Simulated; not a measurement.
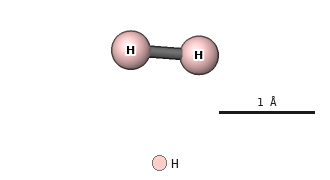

Figure 1. The structure as given in the input (ball-and-stick view, seen at a tilt). Bond lengths as drawn: H–H 0.75 Å.

## H2: geometry relaxation

The run: geometry relaxation of H2. Method and program: RKS PBE0-D4/def2-TZVP.

### The program's output
```
Functional definition: PBE0
  name "PBE0"
  cite "Adamo & Barone, J. Chem. Phys. 110, 6158 (1999) doi:10.1063/1.478522"
  cite "Perdew, Burke & Ernzerhof, Phys. Rev. Lett. 77, 3865 (1996) doi:10.1103/PhysRevLett.77.3865"
  parent pbe
  parameter a = 0.25
  parameter kappa = 0.804
  parameter beta = 0.06672455060314922
  exchange = (1 - a)*pbe_x(kappa = kappa, mu = beta*pi^2/3) + a*exact_x
  correlation = pbe_c(beta = beta)
88 factors; their error is unknown
mean field evaluation 1: about -31.7050 eV, gradient 5.0e0 eV
mean field evaluation 2: about -31.7887 eV, gradient 7.3e-1 eV
mean field evaluation 4: about -31.7885 eV, gradient 5.9e-2 eV
mean field evaluation 8: about -31.7885 eV, gradient 1.7e-5 eV
mean field -31.78850150 eV, -1.1682058831 hartree, gradient 1.7e-5 eV, S^2 0.000000; 0 other end points of the search recorded, 0 dependent functions left out
the calculation of the forces begins
reference -31.78851738 eV, -1.1682064668 hartree; 1, 1 occupied and 11, 11 virtual orbitals, 88 factors
relax step   1: F+E_penalty+E_count = -31.79010905 eV  Δ(F+E_penalty+E_count) = +0.000e0 eV  max|allowed force component| = 6.505e-2 eV/Å  Δτ_max = 0.0000 Å  (15 SCF iters, accepted)
these checks for a lower state are left out or cut short: starts, cluster_reference, orbital_swaps, neighbouring_geometries, increment
88 factors; their error is unknown
mean field evaluation 16: about -31.7887 eV, gradient 8.2e-6 eV
mean field -31.78865268 eV, -1.1682114387 hartree, gradient 8.2e-6 eV, S^2 0.000000; 0 other end points of the search recorded, 0 dependent functions left out
the calculation of the forces begins
reference -31.78866854 eV, -1.1682120217 hartree; 1, 1 occupied and 11, 11 virtual orbitals, 88 factors
relax step   2: F+E_penalty+E_count = -31.79025923 eV  Δ(F+E_penalty+E_count) = -1.502e-4 eV  max|allowed force component| = 1.343e-3 eV/Å  Δτ_max = 0.0014 Å  (18 SCF iters, accepted)
88 factors; their error is unknown
mean field -31.78865268 eV, -1.1682114387 hartree, gradient 8.1e-6 eV, S^2 0.000000; 1 other end points of the search recorded, 0 dependent functions left out
the calculation of the forces begins
reference -31.78866854 eV, -1.1682120217 hartree; 1, 1 occupied and 11, 11 virtual orbitals, 88 factors
Total energy: -31.79027510 eV, -1.1682710616 hartree
Atom 0 at    -0.601013     1.932113    -1.298881 Å, force    -0.001119     0.001343    -0.001229 eV/Å
Atom 1 at    -0.991809     2.400937    -1.728139 Å, force     0.001119    -0.001343     0.001229 eV/Å
Dipole moment:     0.000000    -0.000000     0.000000 e Å
```

### Trajectory as extended XYZ (Å, eV, eV/Å), 2 frames, from step=1 to step=2
```
2
Properties=species:S:1:pos:R:3:forces:R:3 step=1 energy=-31.79011
H    -0.6003    1.9312   -1.2981   -0.0542   0.0651  -0.0596
H    -0.9926    2.4018   -1.7290    0.0542  -0.0651   0.0596
2
Properties=species:S:1:pos:R:3:forces:R:3 step=2 energy=-31.79026
H    -0.6010    1.9321   -1.2989   -0.0011   0.0013  -0.0012
H    -0.9918    2.4009   -1.7281    0.0011  -0.0013   0.0012
```

This output came from the following input.

### The input
```yaml
crystal:
  periodic: [false, false, false]
  atoms:
    - {symbol: H, position_ang: [-0.600271, 1.931223, -1.298066]}
    - {symbol: H, position_ang: [-0.992551, 2.401827, -1.728954]}
basis:
  gaussian: {orbitals: def2-TZVP}
hamiltonian: {xc: pbe0, dispersion: d4}
relax: {f_tol: 0.005, max_steps: 200}
```

Launched with:
```bash
dft run in.yaml --threads 4 --pin off --events-out ev --progress --plain --max-ram 9574MiB
```

### Key numbers

| quantity | value |
| --- | --- |
| outcome | converged |
| total energy | −31.7903 eV |
| mean-field energy | −31.7887 eV |
| dispersion energy | −0.0016 eV |
| SCF solution under orbital rotations | stable |
| largest force (length of the vector) at the end | 0.002 eV/Å |
| dipole moment | 0.00 D |
| hardware | 4 threads of Arm Neoverse V1, 23 GiB of memory available, shared host |
| peak memory | 0.48 GiB |

The PBE0-D4/def2-TZVP relaxation behind this (2 atoms in its input) took 0.15 s of wall time on 4 threads of Arm Neoverse V1. The machine was shared, and the program was a development build.
